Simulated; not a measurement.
## MgO (Periclase, Fm-3m): optical mode 1 T1u, singlet against strain, fitted and tested on a withheld row

The database entry behind the starting cell differs from later determinations by our own check (about 0.1 % long), so it need not match the best structure at ambient conditions.

System: MgO (Periclase, Fm-3m), 1 O and 1 Mg in the cell. From the study “MgO (Periclase, Fm-3m) under uniaxial strain along [001]”.

Method: DFT PBEsol, scalar-relativistic, plane waves, PAW; PAW set soft_1. Settings shared by all rows: cutoff 420 eV. These are harmonic frequencies at zero temperature: anharmonic shifts, linewidths and thermal expansion are left out. The PAW files were made for PBE; the program adapts parts of them to the functional of the run, but their partial waves stay those of PBE, an approximation that was not tested in this session. Only the zone centre was solved, so an instability at another wavevector cannot show here.

Without the LO-TO term; optical modes are counted from below at rest and tracked from member to member by their patterns, and modes that stay within 0.3 cm⁻¹ of each other stand once; labels, where given, are those at rest; the edges not held and the atoms are relaxed in each cell.

Computed values, one withheld:

| strain (%) | optical mode 1 T1u, singlet (cm⁻¹) |
| --- | --- |
| -4 | 525.4 |
| -3 | ? |
| -2 | 454.3 |
| -1 | 420.3 |
| 0 | 387.2 |
| 1 | 354.8 |
| 2 | 323.1 |
| 3 | 291.9 |
| 4 | 260.9 |

What optical mode 1 T1u, singlet should the row at strain = -3 % hold? Fit a suitable law to the other rows.

**Law.** A mode that keeps its pattern shifts smoothly with strain, linearly at first; a cubic holds the slope and its change. In symbols, ω = c0 + c1 x + c2 x² + c3 x³, x in %, with optical mode 1 T1u, singlet in cm⁻¹.

**Fit.** Least squares on 8 rows gives c0 = 387.199, c1 = -32.706, c2 = 0.37305 and c3 = -0.022142.

```csv
strain (%),computed,fit,computed − fit
-4,525.4,525.41,-0.01
-2,454.3,454.28,0.02
-1,420.3,420.30,0.00
0,387.2,387.20,0.00
1,354.8,354.84,-0.04
2,323.1,323.10,0.00
3,291.9,291.84,0.06
4,260.9,260.93,-0.03
```

At zero strain the mode shifts by -32.7 cm⁻¹, or -8.45 %, for each percent of strain.

**Prediction.** At strain = -3 % the law predicts 489.27 cm⁻¹. The computed value is 489.3 cm⁻¹, within one unit of its last digit of the prediction. The row lies between fitted rows, so this is an interpolation. The miss is of the size of the rounding of the printed values.

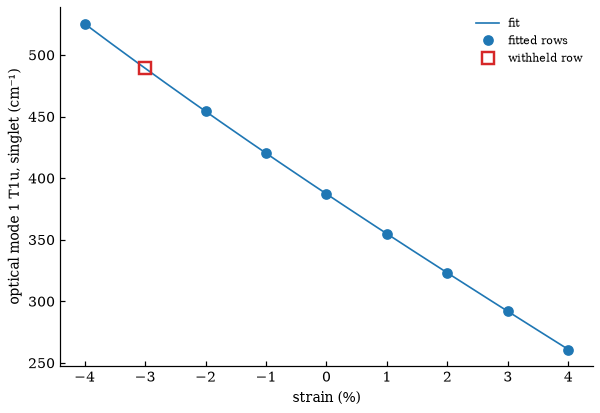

The rows, the fitted law and the withheld row.

Measured cost of this study's runs, whether or not they are used above (PBEsol, MgO, 2 atoms, cutoff 420 eV), all on 4 threads of Intel Xeon at 2.50GHz (Skylake/Cascade Lake), shared host:

| run | k-mesh | runs | wall time |
| --- | --- | --- | --- |
| cell relaxation | 10×10×10 | 1 | 14 s |
| cell relaxation | 12×12×12 | 9 | 9 to 27 s each |
| DFPT phonons | 12×12×12 | 9 | 34 to 66 s each |

[Logs are printed without paths, hosts, clocks, repeated set-up lines and the standing remarks that a program may print on its own settings, such as how far it seeks lower states.]

[Hosts, paths, dates, database ids (printed as entryN), source tags and the programs' standing remarks are cut or masked in the printed files.]
